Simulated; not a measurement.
## Molecular dynamics of C3H7B (part 1 of 2)

The run: molecular dynamics of C3H7B, SMILES BC=CC. Method and program: RKS PBE-d3bj/def2-SVP.

The geometry comes from this level: PBE0-D4/def2-TZVP. Figures and captions count atoms from 1; the log counts them from 0 in places.

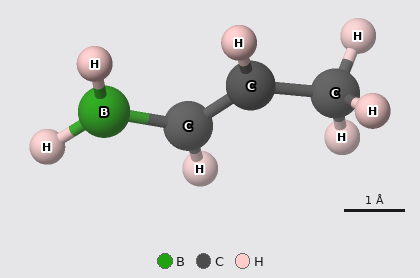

Fig. 1: The input geometry (ball-and-stick view, seen at a tilt).

## The input
```yaml
crystal:
  periodic: [false, false, false]
  atoms:
    - {symbol: B, position_ang: [-0.574453, 2.008326, 0.412005]}
    - {symbol: C, position_ang: [0.023463, 0.616708, 0.591671]}
    - {symbol: C, position_ang: [-0.052413, -0.295468, -0.393225]}
    - {symbol: C, position_ang: [0.482408, -1.678158, -0.352272]}
    - {symbol: H, position_ang: [-1.114195, 2.277715, -0.625022]}
    - {symbol: H, position_ang: [-0.521687, 2.838755, 1.273315]}
    - {symbol: H, position_ang: [0.525538, 0.317438, 1.511902]}
    - {symbol: H, position_ang: [-0.552918, -0.004054, -1.316615]}
    - {symbol: H, position_ang: [-0.321198, -2.404182, -0.515957]}
    - {symbol: H, position_ang: [0.969295, -1.899718, 0.598185]}
    - {symbol: H, position_ang: [1.201660, -1.834461, -1.163388]}
basis:
  gaussian: {orbitals: def2-SVP}
hamiltonian: {xc: {name: PBE}, dispersion: d3bj}
md: {timestep: 1 fs, n_steps: 30, ensemble: nve, temperature: 1000, initial_velocities: maxwell_boltzmann, seed: 476}
```

Machine: 2 threads of Arm Neoverse V2, 23 GiB of memory available, shared host.

Launched with:
```bash
dft run in.yaml --threads 2 --pin off --events-out ev --progress --plain --max-ram 4352MiB
```

## The program's output
```
Functional definition: PBE
  name "PBE"
  cite "Perdew, Burke & Ernzerhof, Phys. Rev. Lett. 77, 3865 (1996) doi:10.1103/PhysRevLett.77.3865"
  parent pbe
  parameter kappa = 0.804
  parameter beta = 0.06672455060314922
  exchange = pbe_x(kappa = kappa, mu = beta*pi^2/3)
  correlation = pbe_c(beta = beta)
1034 factors; their error is unknown
mean field evaluation 1: about -3882.6206 eV, gradient 5.7e1 eV
mean field evaluation 2: about -3873.2025 eV, gradient 8.0e1 eV
mean field evaluation 4: about -3891.4878 eV, gradient 8.9e0 eV
mean field evaluation 8: about -3891.7143 eV, gradient 1.8e-1 eV
mean field evaluation 16: about -3891.6708 eV, gradient 6.8e-5 eV
mean field -3891.67080104 eV, -143.0162640690 hartree, gradient 8.2e-6 eV, S^2 0.000000; 0 other end points of the search recorded, 0 dependent functions left out
the calculation of the forces begins
reference -3891.67083725 eV, -143.0162653995 hartree; 15, 15 occupied and 76, 76 virtual orbitals, 1034 factors
md step     0: t =     0.00 fs  T =  1000.0 K  F+E_penalty+E_count = -3891.85588560 eV  E_kin = 1.163340 eV  conserved = -3890.69254561 eV  (28 SCF iters)
these checks for a lower state are left out or cut short: starts, cluster_reference, orbital_swaps, neighbouring_geometries, increment
1034 factors; their error is unknown
mean field -3891.57827710 eV, -143.0128638769 hartree, gradient 5.6e-6 eV, S^2 0.000000; 0 other end points of the search recorded, 0 dependent functions left out
the calculation of the forces begins
reference -3891.57831344 eV, -143.0128652122 hartree; 15, 15 occupied and 76, 76 virtual orbitals, 1034 factors
md step     1: t =     1.00 fs  T =   928.8 K  F+E_penalty+E_count = -3891.76344190 eV  E_kin = 1.080541 eV  conserved = -3890.68290052 eV  (32 SCF iters, 3 dispersion substeps)
[... from here on the SCF iterations and repeated set-up lines of each step are left out, up to the last step ...]
md step     2: t =     2.00 fs  T =   724.9 K  F+E_penalty+E_count = -3891.51362899 eV  E_kin = 0.843282 eV  conserved = -3890.67034726 eV  (32 SCF iters, 3 dispersion substeps)
md step     3: t =     3.00 fs  T =   532.3 K  F+E_penalty+E_count = -3891.28668591 eV  E_kin = 0.619194 eV  conserved = -3890.66749147 eV  (31 SCF iters, 3 dispersion substeps)
md step     4: t =     4.00 fs  T =   404.5 K  F+E_penalty+E_count = -3891.13838313 eV  E_kin = 0.470615 eV  conserved = -3890.66776783 eV  (31 SCF iters, 3 dispersion substeps)
md step     5: t =     5.00 fs  T =   343.1 K  F+E_penalty+E_count = -3891.06696821 eV  E_kin = 0.399127 eV  conserved = -3890.66784099 eV  (32 SCF iters, 3 dispersion substeps)
md step     6: t =     6.00 fs  T =   338.5 K  F+E_penalty+E_count = -3891.06477562 eV  E_kin = 0.393774 eV  conserved = -3890.67100212 eV  (32 SCF iters, 3 dispersion substeps)
md step     7: t =     7.00 fs  T =   352.2 K  F+E_penalty+E_count = -3891.08547117 eV  E_kin = 0.409765 eV  conserved = -3890.67570664 eV  (31 SCF iters, 3 dispersion substeps)
md step     8: t =     8.00 fs  T =   345.6 K  F+E_penalty+E_count = -3891.07522479 eV  E_kin = 0.402052 eV  conserved = -3890.67317299 eV  (31 SCF iters, 3 dispersion substeps)
md step     9: t =     9.00 fs  T =   357.7 K  F+E_penalty+E_count = -3891.08302826 eV  E_kin = 0.416075 eV  conserved = -3890.66695362 eV  (31 SCF iters, 3 dispersion substeps)
md step    10: t =    10.00 fs  T =   445.8 K  F+E_penalty+E_count = -3891.19164633 eV  E_kin = 0.518608 eV  conserved = -3890.67303816 eV  (30 SCF iters, 3 dispersion substeps)
md step    11: t =    11.00 fs  T =   556.2 K  F+E_penalty+E_count = -3891.32611921 eV  E_kin = 0.647048 eV  conserved = -3890.67907165 eV  (30 SCF iters, 3 dispersion substeps)
md step    12: t =    12.00 fs  T =   623.1 K  F+E_penalty+E_count = -3891.40070287 eV  E_kin = 0.724827 eV  conserved = -3890.67587632 eV  (31 SCF iters, 3 dispersion substeps)
md step    13: t =    13.00 fs  T =   659.8 K  F+E_penalty+E_count = -3891.44296995 eV  E_kin = 0.767543 eV  conserved = -3890.67542648 eV  (31 SCF iters, 3 dispersion substeps)
md step    14: t =    14.00 fs  T =   667.5 K  F+E_penalty+E_count = -3891.45480668 eV  E_kin = 0.776515 eV  conserved = -3890.67829177 eV  (32 SCF iters, 3 dispersion substeps)
md step    15: t =    15.00 fs  T =   620.4 K  F+E_penalty+E_count = -3891.39791299 eV  E_kin = 0.721747 eV  conserved = -3890.67616568 eV  (31 SCF iters, 3 dispersion substeps)
md step    16: t =    16.00 fs  T =   539.6 K  F+E_penalty+E_count = -3891.29886216 eV  E_kin = 0.627749 eV  conserved = -3890.67111333 eV  (31 SCF iters, 3 dispersion substeps)
md step    17: t =    17.00 fs  T =   479.2 K  F+E_penalty+E_count = -3891.22743912 eV  E_kin = 0.557460 eV  conserved = -3890.66997931 eV  (32 SCF iters, 3 dispersion substeps)
md step    18: t =    18.00 fs  T =   455.5 K  F+E_penalty+E_count = -3891.20317670 eV  E_kin = 0.529869 eV  conserved = -3890.67330753 eV  (28 SCF iters, 3 dispersion substeps)
md step    19: t =    19.00 fs  T =   446.7 K  F+E_penalty+E_count = -3891.19229992 eV  E_kin = 0.519703 eV  conserved = -3890.67259689 eV  (31 SCF iters, 3 dispersion substeps)
md step    20: t =    20.00 fs  T =   475.5 K  F+E_penalty+E_count = -3891.22030319 eV  E_kin = 0.553123 eV  conserved = -3890.66718030 eV  (31 SCF iters, 3 dispersion substeps)
md step    21: t =    21.00 fs  T =   582.8 K  F+E_penalty+E_count = -3891.35351585 eV  E_kin = 0.678011 eV  conserved = -3890.67550481 eV  (31 SCF iters, 3 dispersion substeps)
md step    22: t =    22.00 fs  T =   678.7 K  F+E_penalty+E_count = -3891.47627323 eV  E_kin = 0.789589 eV  conserved = -3890.68668402 eV  (32 SCF iters, 3 dispersion substeps)
md step    23: t =    23.00 fs  T =   651.0 K  F+E_penalty+E_count = -3891.43739469 eV  E_kin = 0.757330 eV  conserved = -3890.68006431 eV  (31 SCF iters, 3 dispersion substeps)
md step    24: t =    24.00 fs  T =   554.8 K  F+E_penalty+E_count = -3891.31583685 eV  E_kin = 0.645478 eV  conserved = -3890.67035847 eV  (31 SCF iters, 3 dispersion substeps)
md step    25: t =    25.00 fs  T =   496.6 K  F+E_penalty+E_count = -3891.24759891 eV  E_kin = 0.577770 eV  conserved = -3890.66982926 eV  (32 SCF iters, 3 dispersion substeps)
md step    26: t =    26.00 fs  T =   491.8 K  F+E_penalty+E_count = -3891.24547224 eV  E_kin = 0.572163 eV  conserved = -3890.67330942 eV  (32 SCF iters, 3 dispersion substeps)
md step    27: t =    27.00 fs  T =   500.3 K  F+E_penalty+E_count = -3891.25665149 eV  E_kin = 0.582064 eV  conserved = -3890.67458758 eV  (31 SCF iters, 3 dispersion substeps)
md step    28: t =    28.00 fs  T =   496.3 K  F+E_penalty+E_count = -3891.25229578 eV  E_kin = 0.577393 eV  conserved = -3890.67490244 eV  (32 SCF iters, 3 dispersion substeps)
md step    29: t =    29.00 fs  T =   466.2 K  F+E_penalty+E_count = -3891.21933974 eV  E_kin = 0.542307 eV  conserved = -3890.67703267 eV  (32 SCF iters, 3 dispersion substeps)
these checks for a lower state are left out or cut short: starts, cluster_reference, orbital_swaps, neighbouring_geometries, increment
1034 factors; their error is unknown
mean field -3890.94952677 eV, -142.9897577286 hartree, gradient 7.6e-6 eV, S^2 0.000000; 0 other end points of the search recorded, 0 dependent functions left out
the calculation of the forces begins
reference -3890.94956262 eV, -142.9897590460 hartree; 15, 15 occupied and 76, 76 virtual orbitals, 1034 factors
1034 factors; their error is unknown
mean field evaluation 256: about -3890.9930 eV, gradient 7.3e-1 eV
mean field -3890.94952677 eV, -142.9897577286 hartree, gradient 1.6e-5 eV, S^2 0.000000; 1 other end points of the search recorded, 0 dependent functions left out
the calculation of the forces begins
reference -3890.94956262 eV, -142.9897590460 hartree; 15, 15 occupied and 76, 76 virtual orbitals, 1034 factors
md step    30: t =    30.00 fs  T =   392.4 K  F+E_penalty+E_count = -3891.13263218 eV  E_kin = 0.456467 eV  conserved = -3890.67616516 eV  (29 SCF iters, 3 dispersion substeps)
```

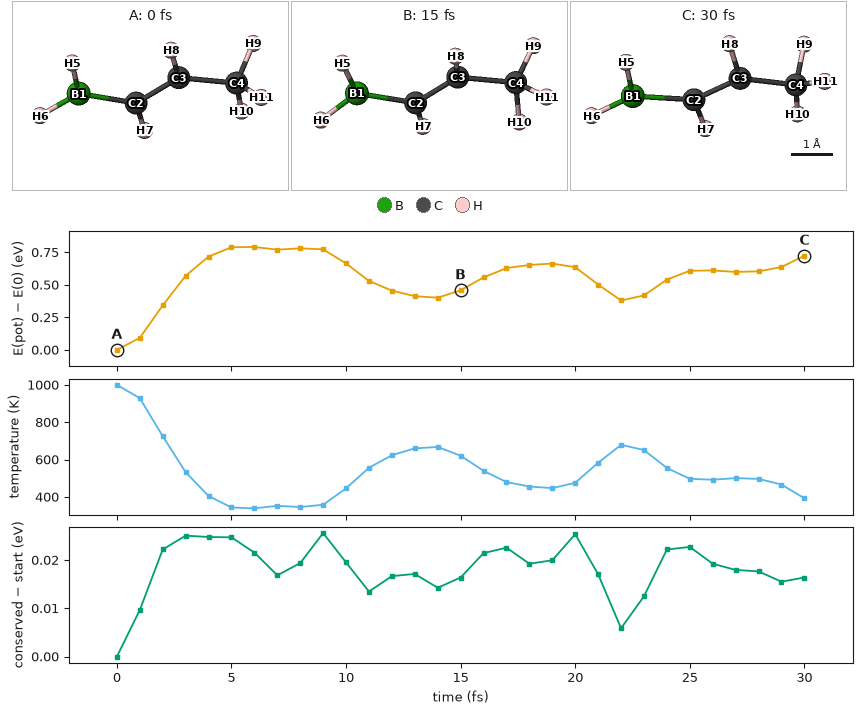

Fig. 2: Frames of the molecular dynamics (ball-and-stick, seen at a tilt) above the curves, on which the letters mark them. The trajectory kept here has 31 frames over 30 fs. The temperature starts at 1000 K, ranges from 338 to 1000 K and averages 520 K over the second half. The potential energy ends 0.723 eV above its first value. The conserved quantity stays within 0.026 eV. After an unweighted best fit of the last frame on the first, the root-mean-square displacement is 0.19 Å.

```
Total energy: -3891.13266802 eV, -142.9964880454 hartree
Atom 0 at    -0.569634     2.089005     0.510140 Å, force    -1.330136    -0.171293    -0.563624 eV/Å
Atom 1 at    -0.046492     0.614757     0.525433 Å, force     1.599036    -0.390396     0.859033 eV/Å
Atom 2 at     0.023361    -0.322172    -0.503898 Å, force    -2.223184     1.588721     0.793886 eV/Å
Atom 3 at     0.530608    -1.713343    -0.300283 Å, force    -3.401770     0.058020    -1.675371 eV/Å
Atom 4 at    -1.156811     2.373709    -0.615696 Å, force     0.718496     0.145031     1.206631 eV/Å
Atom 5 at    -0.649923     2.890213     1.543111 Å, force     0.358569    -1.045988    -1.364054 eV/Å
Atom 6 at     0.498977     0.243915     1.471762 Å, force    -0.522848     0.467667    -0.838093 eV/Å
Atom 7 at    -0.674406    -0.048569    -1.392684 Å, force     1.414562    -0.581089     0.642973 eV/Å
Atom 8 at    -0.432330    -2.357915    -0.176864 Å, force     0.901566     0.646983    -0.187299 eV/Å
Atom 9 at     1.010307    -1.837479     0.638483 Å, force     1.513688    -0.261239     0.948959 eV/Å
Atom 10 at     0.895329    -2.076911    -1.269581 Å, force     0.972019    -0.456417     0.176960 eV/Å
Dipole moment:     0.108704    -0.521417    -0.107198 e Å
```

## Trajectory as extended XYZ (Å, eV, eV/Å), 19 of the 31 frames kept, from step=0 to step=30
```
11
Properties=species:S:1:pos:R:3:forces:R:3 step=0 time_fs=0.0 energy=-3891.85589 temperature=1000.0
B    -0.5745    2.0083    0.4120    0.0727  -0.1083   0.0756
C     0.0235    0.6167    0.5917   -0.1148   0.6747   0.3249
C    -0.0524   -0.2955   -0.3932    0.1317  -0.6703  -0.2813
C     0.4824   -1.6782   -0.3523   -0.0983   0.2823   0.0163
H    -1.1142    2.2777   -0.6250   -0.2211   0.1156  -0.4199
H    -0.5217    2.8388    1.2733    0.0189   0.3432   0.3486
H     0.5255    0.3174    1.5119    0.2620  -0.1479   0.4876
H    -0.5529   -0.0041   -1.3166   -0.2759   0.1574  -0.5117
H    -0.3212   -2.4042   -0.5160   -0.3807  -0.3877  -0.1067
H     0.9693   -1.8997    0.5982    0.2586  -0.1435   0.4823
H     1.2017   -1.8345   -1.1634    0.3469  -0.1155  -0.4158
11
Properties=species:S:1:pos:R:3:forces:R:3 step=2 time_fs=2.0 energy=-3891.51363 temperature=724.9
B    -0.5879    2.0038    0.4148    0.1993   1.0741   0.0266
C     0.0327    0.6196    0.5899   -0.8363   0.1466  -1.0153
C    -0.0569   -0.3127   -0.4065    0.7718   0.4782   1.8254
C     0.4820   -1.6759   -0.3494    1.5312  -0.2087   0.8470
H    -1.1283    2.3129   -0.6900    0.2905  -0.1577   0.8984
H    -0.4391    2.8417    1.3641   -0.3909  -0.5438  -0.8831
H     0.4968    0.3446    1.5121    0.6181  -0.4521   1.1655
H    -0.4646    0.0829   -1.2950   -0.9336   0.2238  -1.8291
H    -0.2959   -2.4255   -0.4707   -0.6810  -0.5595  -0.1827
H     0.9465   -1.8606    0.7271   -0.3075   0.1374  -2.1209
H     1.1627   -1.8121   -1.2701   -0.2617  -0.1383   1.2683
11
Properties=species:S:1:pos:R:3:forces:R:3 step=3 time_fs=3.0 energy=-3891.28669 temperature=532.3
B    -0.5944    2.0028    0.4162    0.3795   1.3566   0.0396
C     0.0365    0.6214    0.5880   -0.8519  -0.1967  -0.9240
C    -0.0583   -0.3210   -0.4112    0.5289   1.3565   1.6024
C     0.4835   -1.6750   -0.3471    1.3809  -0.5876   0.7616
H    -1.1322    2.3288   -0.7123    0.4080  -0.2472   1.2690
H    -0.4025    2.8371    1.3994   -0.5833  -0.7355  -1.2382
H     0.4910    0.3522    1.5282    0.4516  -0.3939   0.8263
H    -0.4332    0.1299   -1.3090   -0.6920  -0.1810  -1.3079
H    -0.2929   -2.4443   -0.4506   -0.4456  -0.2864  -0.1640
H     0.9314   -1.8393    0.7659   -0.2632   0.1041  -2.6032
H     1.1406   -1.8028   -1.3088   -0.3129  -0.1890   1.7385
11
Properties=species:S:1:pos:R:3:forces:R:3 step=5 time_fs=5.0 energy=-3891.06697 temperature=343.1
B    -0.6061    2.0044    0.4193    0.8559   1.3085   0.1394
C     0.0420    0.6242    0.5824   -0.6013  -0.7534   0.0337
C    -0.0600   -0.3335   -0.4173   -0.0942   3.0955   0.2399
C     0.4893   -1.6748   -0.3407    0.0712  -1.2421   0.2642
H    -1.1280    2.3531   -0.7189    0.3850  -0.2905   1.4185
H    -0.3473    2.8064    1.4329   -0.8416  -0.6809  -1.4120
H     0.4894    0.3573    1.5778   -0.1394  -0.1083  -0.4945
H    -0.3869    0.2128   -1.3655   -0.0905  -1.3390   0.4403
H    -0.2965   -2.4864   -0.4150    0.1915   0.4819  -0.1363
H     0.8953   -1.7947    0.7683    0.2104  -0.1232  -2.2920
H     1.0884   -1.7904   -1.3346    0.0531  -0.3483   1.7989
11
Properties=species:S:1:pos:R:3:forces:R:3 step=7 time_fs=7.0 energy=-3891.08547 temperature=352.2
B    -0.6148    2.0105    0.4228    1.3837   0.4949   0.2959
C     0.0455    0.6246    0.5767   -0.5981  -0.8203   0.5719
C    -0.0619   -0.3364   -0.4225   -0.1603   3.5574  -0.3642
C     0.4952   -1.6784   -0.3336   -1.9628  -1.0060  -0.9076
H    -1.1099    2.3668   -0.6730    0.0426  -0.1214   0.7979
H    -0.3239    2.7509    1.4139   -0.8549  -0.1260  -0.8732
H     0.4834    0.3578    1.6103   -0.4218   0.0137  -1.2203
H    -0.3455    0.2464   -1.4081   -0.0029  -1.7831   1.1690
H    -0.2941   -2.5113   -0.3846    0.3822   0.8157  -0.1435
H     0.8687   -1.7552    0.6879    1.2551  -0.4679   0.0603
H     1.0396   -1.7914   -1.2945    0.9372  -0.5570   0.6138
```

Run time: the run behind this (11 atoms in its input) took 33 s on 2 threads of Arm Neoverse V2. The machine was shared, and the program was a development build.
